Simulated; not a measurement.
# Single-point calculation of GdPtSi

GdPtSi (12 atoms in the cell), computed with DFT, PBEsol, plane waves, PAW, spin-polarised.

The structure derives from a Materials Project entry. Figures and captions count atoms from 1; the log counts them from 0 in places.

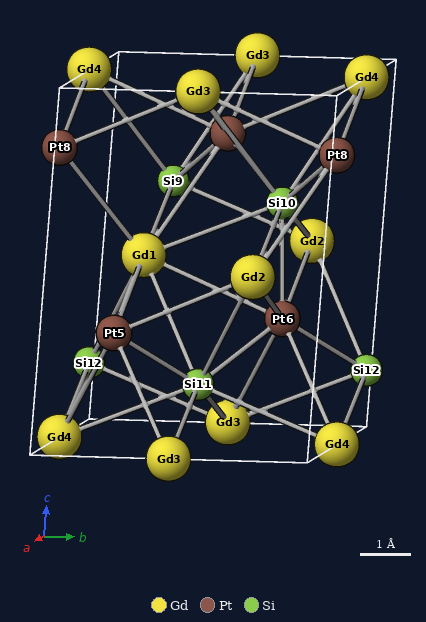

Figure 1. The structure (ball-and-stick view of the cell of the calculation, seen slightly off an axis; atoms are numbered from 1 in the order of the input). An atom can appear more than once, as a periodic image.

Input file
```yaml
crystal:
  lattice:
    - [-4.0836555252, 4.0836555252, 0.0]
    - [4.0836555252, 4.0836555252, 0.0]
    - [2.0418277626, -2.0418277626, -7.1688917666]
  atoms:
    - { symbol: Gd, position: [0.5005061672, 0.25, 0.5010123344], spin: 7.66 }
    - { symbol: Gd, position: [0.0005061672, 0.75, 0.5010123344], spin: 7.66 }
    - { symbol: Gd, position: [0.0005061672, 0.5, 0.0010123344], spin: 7.66 }
    - { symbol: Gd, position: [0.5005061672, 0.0, 0.0010123344], spin: 7.66 }
    - { symbol: Pt, position: [0.9146988505, 0.25, 0.3293977009] }
    - { symbol: Pt, position: [0.4146988505, 0.75, 0.3293977009] }
    - { symbol: Pt, position: [0.4146988505, 0.5, 0.8293977009] }
    - { symbol: Pt, position: [0.9146988505, 0.0, 0.8293977009] }
    - { symbol: Si, position: [0.0807939823, 0.25, 0.6615879647] }
    - { symbol: Si, position: [0.5807939823, 0.75, 0.6615879647] }
    - { symbol: Si, position: [0.5807939823, 0.5, 0.1615879647] }
    - { symbol: Si, position: [0.0807939823, 0.0, 0.1615879647] }
basis:
  ecutwfc: 420
kpoints:
  mp_grid: { grid: [4, 4, 4] }
hamiltonian:
  xc: pbesol
scf:
  occupations: { method: gaussian, width: 0.05 }
  lower_state_search: standard
output:
  forces: true
  eigenvalues: true
  stress: true
magnetization:
  spin_polarized: true
```

Command:
```bash
dft run input.yaml --threads 8 --pin off --max-ram 14336MiB --backend cpu --events-out ev --progress --plain --runs-dir out
```

Output
```
Engine: dft, aarch64-unknown-linux-gnu
Pseudopotentials: kind: paw
Pseudopotential: Gd, paw, valence charge 18, recommended cutoff 420 eV (normal), Gd.paw
Pseudopotential: Pt, paw, valence charge 18, recommended cutoff 420 eV (normal), Pt.paw
Pseudopotential: Si, paw, valence charge 4, recommended cutoff 420 eV (normal), Si.paw
Functional definition: PBEsol
  exchange = pbesol_x
  correlation = pbesol_c
Crystal: 12 atoms, lattice volume = 239.100 Å³
Basis set: ecut = 420 eV, 4681 PW (Γ), exchange–correlation on 80×80×108 points (8 copies of the dense FFT grid, shifted against one another)
Bands: 115, of which v1, the nominal top of the filled ones, is band 80 counted from 1 (79 counted from 0)
Symmetry: 8 space group operations
Space group: I41md (ITA 109), of the structure as read, at distance tolerance 6.2e-5 Å
Magnetic group: BNS 109.239 (UNI 899), of the structure as read, at distance tolerance 6.2e-5 Å
k-points: 21 of 64 (time reversal used)
Non-local potential: Gd, projectors of the file, l = 0: 3, l = 1: 2, l = 2: 2, l = 3: 3
Non-local potential: Pt, projectors of the file, l = 0: 3, l = 1: 2, l = 2: 2, l = 3: 1
Non-local potential: Si, projectors of the file, l = 0: 2, l = 1: 2, l = 2: 2
PAW form: soft (Blöchl's): semilocal exchange-correlation on the pseudo side does not see the compensation charge
PAW frozen core: Gd, regenerated for the run's functional, and the local potential with it (the file was generated under x = pbe(κ = 0.804, μ = 0.2195149727645171), c = pbe(β = 0.06672455060314922))
PAW frozen core: Pt, regenerated for the run's functional, and the local potential with it (the file was generated under x = pbe(κ = 0.804, μ = 0.2195149727645171), c = pbe(β = 0.06672455060314922))
PAW frozen core: Si, regenerated for the run's functional, and the local potential with it (the file was generated under x = pbe(κ = 0.804, μ = 0.2195149727645171), c = pbe(β = 0.06672455060314922))
PAW one-centre angular grid: Gd, 590 points (default); XC on 64 Gauss nodes
PAW one-centre angular grid: Pt, 590 points (default); XC on 64 Gauss nodes
PAW one-centre angular grid: Si, 110 points (default); XC on 64 Gauss nodes
Initial density: superposition of atomic densities (chi_scale 0.1, normalization cell, long waves kept (reshape's long-wave potential 0.00 eV rms))
Starting moments: Σ|m| = 30.64 μB on 4 of 12 sites
Initial wavefunctions: pseudopotential atomic-orbital guess
Functional: x = pbesol(κ = 0.804, μ = 0.12345679012345678), c = pbesol(β = 0.046)
SCF iter   1: F=—  HF=-88977.829708 eV  |F-HF|=—  |Δ(HF+E_count)|=         —  Δρ=1.12e-1 (↑1.12e-1 ↓1.11e-1)  dr2=2.31e2  dr2_m=9.74e-2  M=28.399 μB ∫|m|=28.535 μB  β_m=0.30  ethr=3.10e-3  ⟨swp⟩=5.8  Hψ=17527  notcnv=0  defer=23
Mixer restart at iter 1: flushing history
preconditioner: auto → Kerker (q_TF=auto, 2.552 Å⁻¹)  [metal: Δε(μ)=0.013 eV  Ē_g=9.430 eV  σ=0.050 eV  W_gap=0.14  n_scr=66 (ndim 8)  ℏωp=26.3 eV  f_vac=0.000  D(μ)=23.60/eV (n_scr^D=304)]
spin=Collinear: Kerker preconditioning applied to the charge; magnetization (m = ρ↑ − ρ↓) channel mixes plain (no charge-response kernel on spin).
SCF iter   2: F=—  HF=-88948.606316 eV  |F-HF|=—  |Δ(HF+E_count)|=    2.92e1  Δρ=3.23e-2 (↑3.16e-2 ↓3.23e-2)  dr2=1.62e1  dr2_m=1.51e-1  M=27.834 μB ∫|m|=27.900 μB  β_m=0.35  ethr=3.10e-3  ⟨swp⟩=3.9  Hψ=11437  notcnv=0  defer=618
SCF iter   3: F=—  HF=-88946.075264 eV  |F-HF|=—  |Δ(HF+E_count)|=    2.53e0  Δρ=1.26e-2 (↑1.19e-2 ↓1.26e-2)  dr2=9.74e-1  dr2_m=1.24e-1  M=27.813 μB ∫|m|=27.882 μB  β_m=0.52  ethr=3.10e-3  ⟨swp⟩=2.7  Hψ=8328  notcnv=0  defer=640
SCF iter   4: F=—  HF=-88946.485393 eV  |F-HF|=—  |Δ(HF+E_count)|=   4.10e-1  Δρ=1.09e-2 (↑4.99e-3 ↓1.09e-2)  dr2=2.75e-1  dr2_m=7.20e-2  M=27.895 μB ∫|m|=27.995 μB  β_m=0.75  ethr=6.08e-4  ⟨swp⟩=3.0  Hψ=9101  notcnv=0  defer=641
SCF iter   5: F=—  HF=-88947.140214 eV  |F-HF|=—  |Δ(HF+E_count)|=   6.55e-1  Δρ=7.48e-3 (↑2.52e-3 ↓7.48e-3)  dr2=2.32e-1  dr2_m=3.82e-2  M=28.160 μB ∫|m|=28.268 μB  β_m=0.87  ethr=1.72e-4  ⟨swp⟩=2.5  Hψ=9190  notcnv=0  defer=641
SCF iter   6: F=—  HF=-88947.270310 eV  |F-HF|=—  |Δ(HF+E_count)|=   1.30e-1  Δρ=1.71e-3 (↑1.71e-3 ↓1.46e-3)  dr2=1.82e-2  dr2_m=4.50e-4  M=28.437 μB ∫|m|=28.516 μB  β_m=0.80  ethr=1.45e-4  ⟨swp⟩=3.0  Hψ=9426  notcnv=0  defer=638
SCF iter   7: F=—  HF=-88947.260891 eV  |F-HF|=—  |Δ(HF+E_count)|=   9.42e-3  Δρ=5.58e-4 (↑4.71e-4 ↓5.58e-4)  dr2=5.09e-3  dr2_m=2.10e-5  M=28.435 μB ∫|m|=28.514 μB  β_m=0.90  ethr=1.14e-5  ⟨swp⟩=2.0  Hψ=8018  notcnv=0  defer=638
SCF iter   8: F=—  HF=-88947.261346 eV  |F-HF|=—  |Δ(HF+E_count)|=   4.54e-4  Δρ=3.21e-4 (↑3.21e-4 ↓3.05e-4)  dr2=1.71e-3  dr2_m=5.15e-5  M=28.416 μB ∫|m|=28.492 μB  β_m=0.95  ethr=3.18e-6  ⟨swp⟩=2.1  Hψ=6119  notcnv=0  defer=638
SCF iter   9: F=—  HF=-88947.261055 eV  |F-HF|=—  |Δ(HF+E_count)|=   2.90e-4  Δρ=7.78e-5 (↑7.78e-5 ↓7.41e-5)  dr2=1.32e-4  dr2_m=6.81e-7  M=28.421 μB ∫|m|=28.496 μB  β_m=0.97  ethr=1.07e-6  ⟨swp⟩=2.3  Hψ=6410  notcnv=0  defer=638
SCF iter  10: F=—  HF=-88947.261030 eV  |F-HF|=—  |Δ(HF+E_count)|=   2.56e-5  Δρ=1.52e-5 (↑1.52e-5 ↓1.44e-5)  dr2=4.23e-6  dr2_m=3.11e-8  M=28.422 μB ∫|m|=28.496 μB  β_m=0.99  ethr=8.26e-8  ⟨swp⟩=2.2  Hψ=6914  notcnv=0  defer=638
SCF iter  11: F=—  HF=-88947.261033 eV  |F-HF|=—  |Δ(HF+E_count)|=   3.36e-6  Δρ=4.44e-6 (↑3.41e-6 ↓4.44e-6)  dr2=5.75e-8  dr2_m=2.27e-8  M=28.422 μB ∫|m|=28.496 μB  β_m=0.99  ethr=2.64e-9  ⟨swp⟩=2.0  Hψ=6805  notcnv=0  defer=638
SCF iter  12: F=—  HF=-88947.261033 eV  |F-HF|=—  |Δ(HF+E_count)|=   9.76e-8  Δρ=7.95e-7 (↑7.95e-7 ↓6.99e-7)  dr2=5.69e-9  dr2_m=4.75e-10  M=28.422 μB ∫|m|=28.496 μB  β_m=1.00  ethr=3.60e-11  ⟨swp⟩=2.0  Hψ=7560  notcnv=0  defer=638
SCF iter  13: F=-88947.261033 eV  HF=-88947.261033 eV  |F-HF|=4.80e-10  |Δ(HF+E_count)|=  1.60e-10  Δρ=2.81e-7 (↑1.60e-7 ↓2.81e-7)  dr2=6.57e-10  dr2_m=2.22e-11  M=28.422 μB ∫|m|=28.496 μB  ethr=3.56e-12  ⟨swp⟩=10.7  Hψ=20273  notcnv=0
SCF 1 converged in 13 iterations: F = -88947.261033 eV  dr2 = 6.57e-10
  greatest PAW one-centre occupation: 1.000 electrons in one spin orbital (limit 2), on the Pt atom at site 7 (counted from 0), in its partial waves of l = 0
```

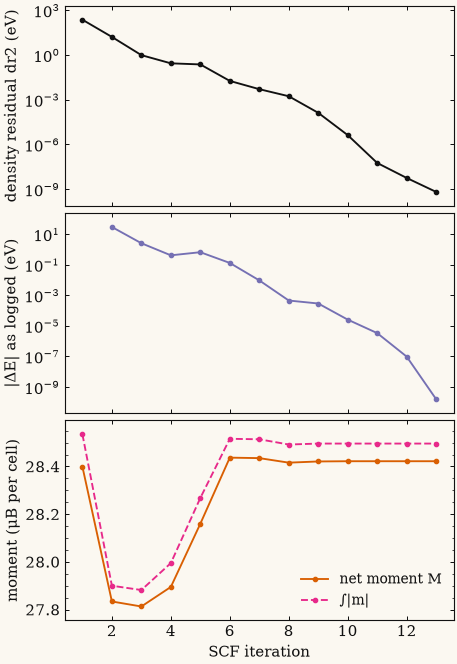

Figure 2. Convergence of the self-consistent field: density residual dr2, size of the energy change and magnetic moment against the SCF iteration. The residual falls at every step. The net moment starts and ends at 28.4 μB per cell.

```
SCF converged after 13 iterations
Magnetization: 28.4217 μB (94.2108 up, 65.7892 down)
Absolute magnetization: 28.4984 μB (∫|ρ↑−ρ↓|, with the PAW one-centre terms)
Spin contamination: 0.0898 ħ² per cell (⟨S²⟩ above its minimum at these occupations)
Per-site moments (μB) at R_I (Å): [(6.9638693086203505, 1.2822890078879952), (6.9638693086203505, 1.2822890078879952), (6.963869308620344, 1.2822890078879952), (6.96386930862034, 1.2822890078879954), (0.01029427101877563, 0.9775721984102108), (0.010294271018775693, 0.9775721984102108), (0.010294271018775373, 0.9775721984102108), (0.010294271018775367, 0.9775721984102108), (-0.005595579586552797, 0.9775721984102108), (-0.0055955795865523725, 0.9775721984102108), (-0.005595579586552657, 0.9775721984102108), (-0.005595579586552606, 0.9775721984102108)]
Free energy (F): -88947.261033 eV
Harris-Foulkes:  -88947.261033 eV  (|F-HF|=4.80e-10)
Internal energy: -88947.249384 eV  (E = F + TS)
E sigma→0 (E₀):  -88947.255209 eV
Entropy (-TS):   -0.011649 eV (-0.971 meV/atom)
Fermi energy:    14.867146 eV
--- Per-component energies (eV) ---
  E_band       = -918.623841
  E_kinetic    = 4341.469783
  E_local      = -16734.913667  (includes V_loc(G=0)·N_el)
  E_nonlocal   = 2078.300629
  E_hartree    = 6710.604785
  E_xc         = -2197.292152
  E_vxc        = -2420.441886  (∫ρ·V_xc dr)
  E_paw        = -64651.461330  (= ΣΔE_a)
  E_vpaw       = -1604.248548  (= ΣTr[D̂ρ^β])
  E_aug_tail   = 0.000823  (compensation charges beyond the density's cutoff)
  E_ewald      = -18497.877106
  E_core_change = 3.918851  (= ΣΔE_core)
  E_smearing   = -0.011649  (= −TS)
  E_closure    = 0.000000  (closes the sum)
  Σ components = -88947.261033   (vs F -88947.261033, Δ=0.00e0)
--- Forces (eV/Å), atoms counted from 1 ---
  atom   1  Gd    -0.00000000     0.00000000     0.01157534
  atom   2  Gd    -0.00000000     0.00000000     0.01157534
  atom   3  Gd    -0.00000000     0.00000000     0.01157534
  atom   4  Gd    -0.00000000     0.00000000     0.01157534
  atom   5  Pt     0.00000000    -0.00000000     0.02822244
  atom   6  Pt     0.00000000    -0.00000000     0.02822244
  atom   7  Pt     0.00000000     0.00000000     0.02822244
  atom   8  Pt     0.00000000    -0.00000000     0.02822244
  atom   9  Si     0.00000000     0.00000000    -0.03979720
  atom  10  Si     0.00000000     0.00000000    -0.03979720
  atom  11  Si    -0.00000000    -0.00000000    -0.03979720
  atom  12  Si    -0.00000000    -0.00000000    -0.03979720
  max |Σ_I F_I| component: 2.29e-6 eV/Å
--- Stress (GPa, compression-positive) ---
        0.062239       0.019127       0.000000
        0.019127       0.062239       0.000000
        0.000000      -0.000000       0.089631
  P = ⅓ Tr σ = 0.0714 GPa (0.714 kbar)
--- Band table (eV; the first three rows and the last of 42) ---
  k-point 0 ↑: bands = ["-83.8592", "-83.8592", "-83.8592", "-83.8592", "-38.1367", "-38.1347", "-38.1347", "-38.1336", "-38.1301", "-38.1301", "-38.1281", "-38.1281", "-37.9016", "-37.9016", "-37.9001", "-37.9001", "-29.8986", "-29.8906", "-29.8865", "-29.8865", "-7.4680", "-7.4136", "-7.4136", "-7.3949", "-7.3949", "-7.3290", "-7.3290", "-7.2902", "-7.2902", "-7.2901", "-7.2715", "-7.2714", "4.7195", "6.5811", "6.5811", "6.5872", "8.9998", "9.4264", "9.6880", "9.6880", "10.0061", "10.0064", "10.1488", "10.1488", "10.3246", "10.4648", "10.4874", "10.4874", "10.5021", "10.5119", "10.5119", "10.5376", "10.5376", "10.5850", "10.5965", "10.5965", "10.5966", "10.5982", "10.5992", "10.6058", "10.6221", "10.6221", "10.6251", "10.6258", "10.6379", "10.6379", "10.6399", "10.6399", "10.7040", "10.7040", "10.7469", "10.7882", "10.7882", "10.9468", "11.0873", "11.0873", "11.2697", "11.3672", "11.3673", "11.4194", "11.4194", "11.6301", "11.7329", "11.7546", "11.7546", "12.3108", "12.3108", "13.3431", "13.3431", "14.0796", "14.0796", "14.5133", "14.5133", "14.6375", "14.6385", "15.2688", "15.3697", "15.4215", "15.4226", "15.6774", "17.9444", "18.5894", "18.6822", "18.7319", "18.7319", "18.7976", "18.8505", "18.8505", "19.2515", "19.2515", "19.7484", "19.7484", "19.9049", "19.9049", "20.1489"]
  k-point 1 ↑: bands = ["-83.8592", "-83.8592", "-83.8592", "-83.8592", "-38.1362", "-38.1347", "-38.1347", "-38.1340", "-38.1301", "-38.1301", "-38.1281", "-38.1281", "-37.9016", "-37.9016", "-37.9001", "-37.9001", "-29.8974", "-29.8917", "-29.8865", "-29.8865", "-7.4427", "-7.4137", "-7.4137", "-7.3947", "-7.3947", "-7.3290", "-7.3290", "-7.3170", "-7.2928", "-7.2928", "-7.2688", "-7.2688", "4.9226", "6.1914", "6.5813", "6.5813", "9.1298", "9.3586", "9.6583", "9.6583", "9.9712", "9.9713", "10.2029", "10.2029", "10.3732", "10.4774", "10.4857", "10.4858", "10.5049", "10.5139", "10.5139", "10.5371", "10.5371", "10.5600", "10.5969", "10.5969", "10.6029", "10.6033", "10.6115", "10.6140", "10.6175", "10.6175", "10.6218", "10.6221", "10.6355", "10.6355", "10.6472", "10.6472", "10.7146", "10.7146", "10.7756", "10.7756", "10.7928", "10.9490", "11.0749", "11.0749", "11.3411", "11.3494", "11.3494", "11.4501", "11.4502", "11.6658", "11.7929", "11.7929", "12.0202", "12.3113", "12.3113", "13.3456", "13.3456", "14.1078", "14.1078", "14.4798", "14.4893", "14.4893", "14.6399", "14.6407", "15.3792", "15.3799", "15.5142", "15.7276", "18.0562", "18.5775", "18.6062", "18.6063", "18.7508", "18.8149", "18.8543", "18.8543", "19.2860", "19.2860", "19.6413", "19.6413", "19.9925", "19.9925", "20.1588"]
  k-point 2 ↑: bands = ["-83.8592", "-83.8592", "-83.8592", "-83.8592", "-38.1351", "-38.1351", "-38.1347", "-38.1347", "-38.1301", "-38.1301", "-38.1281", "-38.1281", "-37.9016", "-37.9016", "-37.9001", "-37.9001", "-29.8946", "-29.8946", "-29.8865", "-29.8865", "-7.4137", "-7.4137", "-7.3947", "-7.3947", "-7.3806", "-7.3806", "-7.3290", "-7.3290", "-7.2950", "-7.2950", "-7.2666", "-7.2666", "5.4774", "5.4774", "6.5811", "6.5811", "9.2538", "9.2538", "9.6879", "9.6879", "9.9383", "9.9383", "10.1490", "10.1490", "10.4447", "10.4447", "10.4851", "10.4851", "10.5122", "10.5122", "10.5130", "10.5130", "10.5367", "10.5367", "10.5965", "10.5965", "10.5998", "10.5998", "10.6217", "10.6217", "10.6250", "10.6250", "10.6379", "10.6379", "10.6404", "10.6404", "10.6423", "10.6423", "10.7045", "10.7045", "10.7663", "10.7663", "10.8949", "10.8949", "11.0870", "11.0870", "11.4192", "11.4192", "11.5051", "11.5051", "11.5298", "11.5298", "11.7548", "11.7548", "12.3108", "12.3108", "13.1136", "13.1136", "13.3431", "13.3431", "14.0795", "14.0795", "14.5133", "14.5133", "14.6052", "14.6052", "15.3989", "15.3989", "15.6868", "15.6868", "18.3202", "18.3202", "18.3395", "18.3395", "18.8506", "18.8506", "18.9220", "18.9220", "19.2514", "19.2514", "19.7488", "19.7488", "20.2474", "20.2474", "20.4031"]
  k-point 20 ↓: bands = ["-83.8516", "-83.8516", "-83.8516", "-83.8516", "-38.1270", "-38.1270", "-38.1256", "-38.1256", "-38.1221", "-38.1221", "-38.1197", "-38.1197", "-37.8933", "-37.8933", "-37.8914", "-37.8914", "-26.8449", "-26.8449", "-26.8408", "-26.8408", "-5.2983", "-5.2983", "-5.2439", "-5.2439", "-5.1792", "-5.1792", "-5.0815", "-5.0815", "-5.0636", "-5.0636", "-5.0254", "-5.0254", "6.1519", "6.1519", "6.7928", "6.7928", "9.0636", "9.0636", "9.9505", "9.9505", "10.0982", "10.0982", "10.2121", "10.2121", "10.7907", "10.7907", "10.9551", "10.9551", "11.0632", "11.0632", "11.2135", "11.2135", "11.2738", "11.2738", "11.5008", "11.5008", "12.2587", "12.2587", "12.5343", "12.5343", "13.2678", "13.2678", "14.2512", "14.2512", "14.8884", "14.8884", "15.3637", "15.3637", "15.5882", "15.5882", "15.6434", "15.6434", "15.6595", "15.6595", "15.7194", "15.7194", "15.7474", "15.7474", "15.7680", "15.7680", "15.7682", "15.7682", "15.7856", "15.7856", "15.7998", "15.7998", "15.8001", "15.8001", "15.8418", "15.8418", "15.8575", "15.8575", "16.0692", "16.0692", "16.2255", "16.2255", "16.5082", "16.5082", "17.9317", "17.9317", "18.1269", "18.1269", "18.2803", "18.2803", "19.4699", "19.4699", "19.5092", "19.5092", "19.9212", "19.9212", "19.9952", "19.9952", "20.0817", "20.0817", "20.1652"]
```

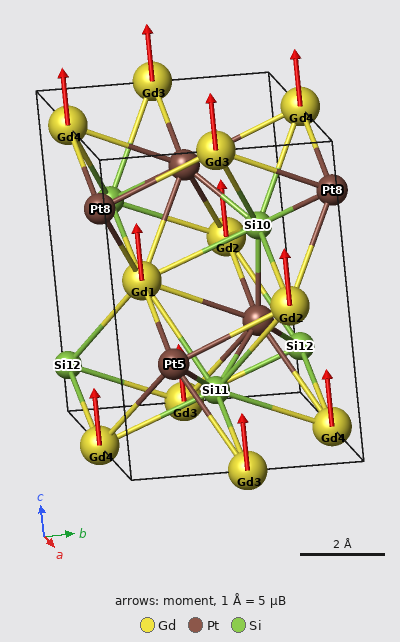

Figure 3. Magnetic moments of the sites as red arrows (ball-and-stick view of the cell of the calculation, seen slightly off an axis; atoms are numbered from 1 in the order of the input); small moments hardly show. The run is collinear, so the axis drawn is arbitrary. Site moments: all 4 Gd atoms (6.96 μB). They are counted near the atoms and needn't add up to the moment of the cell.

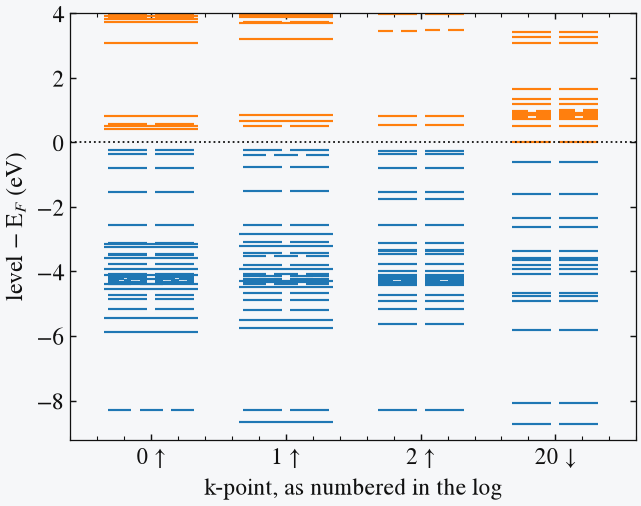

Figure 4. Kohn–Sham levels near the Fermi level (dotted) at the few k-points that the log prints; levels within 0.02 eV of each other stand side by side. The system is metallic on the full mesh.

Results in brief

```tsv
quantity	value
outcome	converged
space group (tolerance 0.01 Å)	I4₁md (109)
electrons treated	160
free energy	−88947.2610 eV
Fermi energy	14.867 eV
gap on the k-point mesh	none (metallic)
net moment of the cell	28.42 μB
integrated absolute moment	28.50 μB
pressure	0.07 GPa
largest force (length of the vector)	0.040 eV/Å
hardware	8 threads of Arm Neoverse V1, 24 GiB of memory available, shared host
wall time	26 s (CPU time 3.3 min)
peak memory	1.8 GiB
```

Remarks

Settings chosen away from the usual ones: scf.lower_state_search set to standard (from off). Spin–orbit coupling is left out, which matters for Pt.
